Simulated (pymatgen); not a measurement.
# BiSe seen with X-rays and with neutrons

BiSe in the cubic space group Fm3̄m, a = 5.990 Å. The two patterns below are simulations from the same structure, for Co Kα radiation (1.7903 Å) and neutrons of 1 Å (without magnetic scattering). The axis Q = 4π sin θ/λ doesn’t depend on the wavelength, so lines of the same planes stand at the same place.

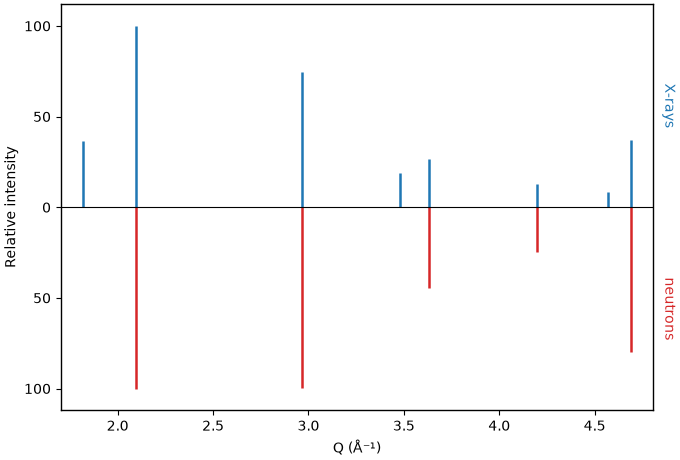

(200), at d = 2.995 Å, is the strongest line with both in the range shown. (420) goes from 37 % with X-rays to 80 % with neutrons. X-rays scatter from electrons, so Bi with 83 of them outweighs Se with 34, and the atoms' scattering falls off towards high Q. Neutrons scatter from nuclei, without such a fall-off, and with scattering lengths that have nothing to do with the number of electrons: 8.5 fm for Bi and 8.0 fm for Se. The X-ray pattern was computed with the atoms at rest, the neutron pattern with B factors of 0.2 to 0.4 Å². Both patterns are scaled to their strongest line in the range shown; lines under about 0.5 % are missing.

What the underlying runs cost (pymatgen, BiSe), all on 1 thread of Arm Neoverse V1, shared host:

| run | wall time |
| --- | --- |
| X-ray powder pattern | 1.4 s |
| neutron powder pattern | 1.5 s |
